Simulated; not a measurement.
# Which phonons couple to the electrons of ThAs

ThAs (space group Fm3̄m, No. 225), with a = 5.972 Å. Computed with LDA: phonons by linear response on 4 × 4 × 4 wavevectors.

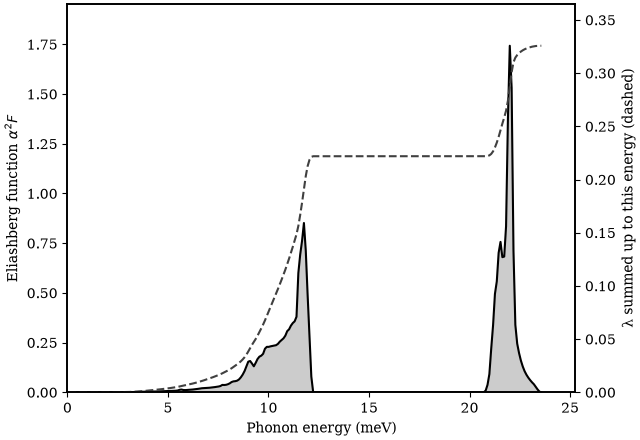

α²F counts the phonons at each energy, weighted by how strongly they scatter electrons at the Fermi level; λ is twice the integral of α²F(ω)/ω. The dashed line ends at λ = 0.33. Half of it comes from phonons under 11.5 meV, although α²F peaks at 22.0 meV: each phonon counts with one over its energy. The logarithmic mean of the phonon energies, weighted by the coupling, is 12.9 meV. With μ* = 0.1 for the Coulomb repulsion the Allen–Dynes formula turns these numbers into a superconducting transition near 0.2 K, an estimate that depends strongly on λ and μ*.

Spin–orbit coupling is left out; with Th in the crystal it can change these values noticeably.

Measured cost: 7.3 min on 16 threads of Arm Neoverse N1, shared host (DFPT phonons and electron-phonon coupling, LDA, ThAs, 2 atoms, k-mesh 4×4×4, cutoff 1659.9 eV, q-mesh 4×4×4).
